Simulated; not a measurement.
# Infrared spectrum of MgO from first principles

MgO (space group P6̄m2, No. 187), a = 2.909 Å and c = 2.657 Å. The modes were computed with PBEsol by linear response (a plane-wave cutoff of 420 eV and 9 × 9 × 8 k-points), at the computed lattice constants. Each line is drawn with a width of 12 cm⁻¹, chosen for the plot; the lines are those of transverse modes, and the longitudinal ones of polar modes lie higher.

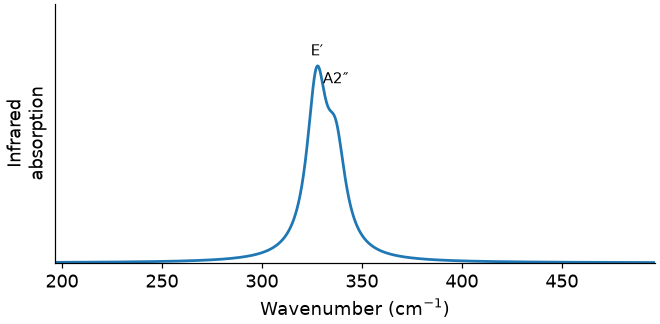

Of the 6 modes at the zone centre three are acoustic. The other 3 lie at two frequencies. The strongest infrared line is the E′ one at 327.4 cm⁻¹.

| frequency (cm⁻¹) | modes | symmetry | infrared (strongest = 100) |
| --- | --- | --- | --- |
| 327.4 | 2 | E′ | 100 |
| 337.0 | 1 | A2″ | 56 |

MgO normally takes another structure (Fm3̄m).

The run (DFPT phonons, PBEsol, MgO, 2 atoms, k-mesh 9×9×8, cutoff 420 eV) took 14 s on 4 threads of Arm Neoverse V2, shared host.
